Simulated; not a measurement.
# NaCuO₂: states at the band edges and the Seebeck coefficient

NaCuO₂, monoclinic, space group C2/m (No. 12); a = 6.486 Å, b = 2.736 Å, c = 6.058 Å and β = 120.7°. The bands were computed in the unnamed code with PBEsol on 14 × 14 × 6 k-points. The curves assume rigid bands and one relaxation time τ for all carriers.

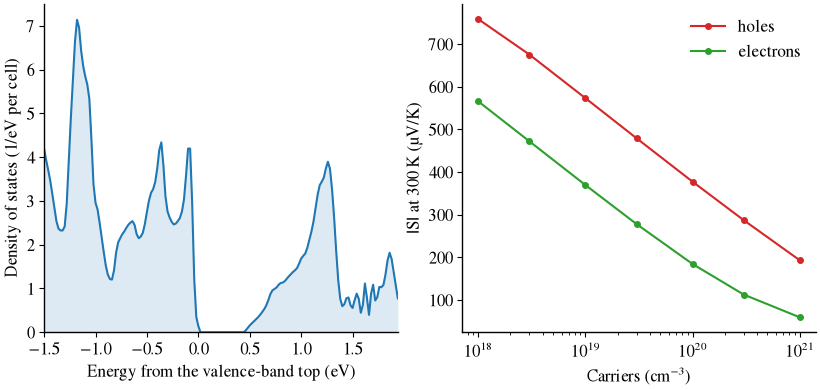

The computed gap is 0.46 eV; gaps from PBEsol are as a rule too small. Within 0.3 eV of the edges of the gap the cell has 0.78 states below and 0.15 above, both spins counted. Where an edge holds more states, the same number of carriers leaves the Fermi level further out of the band, so |S| is larger for holes: 377 against 184 µV/K for electrons at 10²⁰ cm⁻³.

Measured cost of this study's runs, whether or not they are used above (unnamed code, PBEsol, NaCuO2, 4 atoms, cutoff 420 eV), all on 2 threads of Intel Xeon Platinum 8259CL at 2.50GHz (Skylake/Cascade Lake), shared host:

| run | k-mesh | dense mesh | runs | wall time |
| --- | --- | --- | --- | --- |
| SCF | 8×8×4 | – | 1 | 2.4 s |
| cell relaxation | 14×14×8 | – | 2 | 2.1 to 2.7 min each |
| SCF, dense-mesh levels and bands, from a saved state | 14×14×8 | 14×14×6 | 1 | 17 s |
| SCF and states at listed k-points, from a saved state | 14×14×8 | – | 3 | 10 to 18 s each |
